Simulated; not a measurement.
# Formation energy of C_La in La₂O₃

C on a La site (C_La) in La₂O₃ (P3̄m1), in a supercell of 90 atoms. The energies are PBEsol results of an electronic-structure code. Formation energies are given with chemical potentials of the pure elements. For La that is the La-rich limit. Other conditions shift all charge states alike, by an amount that depends on the compounds of C too. The solid line is the lowest formation energy, dotted lines continue each charge state, and the slope is the charge.

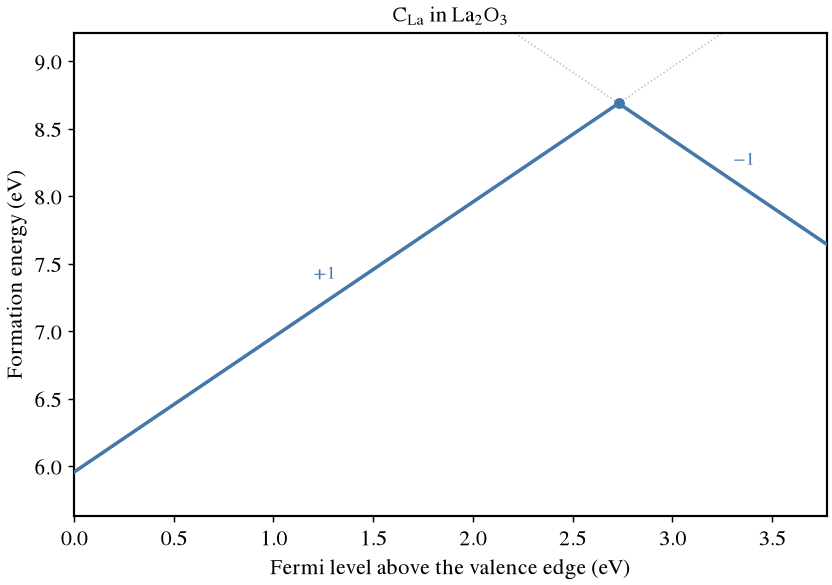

As the Fermi level rises through the gap, the lowest state goes +1 → −1. The transition level is ε(+1/−1) = 2.73 eV, counted from the valence edge. 0 is never the lowest state: the defect goes from +1 straight to −1, which is called negative-U behaviour.

Charge states from +1 to −1 were run. The corrections for finite cell size reach 0.37 eV. The gap of 3.77 eV is that of PBEsol, which is as a rule too small; with a hybrid functional levels can move by an eV or more too. The chemical potential of C is that of the pure element; where a compound with the host's elements holds it more firmly, the true limit is lower, which raises all these energies alike and leaves the levels alone.

Values given without a source come from calculations.

Measured cost of this study's runs, whether or not they are used above, all on 4 threads of AMD EPYC 9R14 (Zen 4), shared host:

| run | level | formula | atoms | charge | k-mesh | cutoff | runs | wall time |
| --- | --- | --- | --- | --- | --- | --- | --- | --- |
| relaxation of atoms | PBEsol | La35CO54 | 90 | -1 | 1×1×1 | 420 eV | 1 | 8.4 min |
| relaxation of atoms | PBEsol, spin-polarised | La35CO54 | 90 | 0 | 1×1×1 | 420 eV | 1 | 15 min |
| relaxation of atoms | PBEsol | La35CO54 | 90 | +1 | 1×1×1 | 420 eV | 1 | 8 min |
| relaxation of atoms | PBEsol, spin-polarised | La35CO54 | 90 | +1 | 1×1×1 | 420 eV | 1 | 30 min |
| relaxation of atoms | PBEsol | La2O3 | 5 in the unit cell | 0 | 1×1×1 | 420 eV | 1 | 30 s |
| SCF and bands | PBEsol | La2O3 | 5 | 0 | 8×8×5 | 420 eV | 2 | 3 to 3.2 s each |
| SCF, from a saved state | PBEsol | La35CO54 | 90 | -1 | 2×2×2 | 420 eV | 1 | 3.4 min |
| SCF, from a saved state | PBEsol, spin-polarised | La35CO54 | 90 | 0 | 2×2×2 | 420 eV | 3 | 9.1 to 9.7 min each |
| SCF and fields at the nuclei, from a saved state | PBEsol, spin-polarised | La35CO54 | 90 | 0 | 2×2×2 | 420 eV | 1 | 6.5 min |
| SCF, from a saved state | PBEsol | La35CO54 | 90 | +1 | 2×2×2 | 420 eV | 1 | 3.6 min |
| SCF and fields at the nuclei, from a saved state | PBEsol, spin-polarised | La35CO54 | 90 | +1 | 2×2×2 | 420 eV | 1 | 8 min |
| SCF | PBEsol | La2O3 | 90 | 0 | 2×2×2 | 420 eV | 1 | 65 s |
| place-levels (post-processing) | PBEsol | La35CO54 | 90 | 0 | – | – | 1 | 0.56 s |

Each time is that of one step. Some steps read the files of earlier runs, which need not all be listed here.
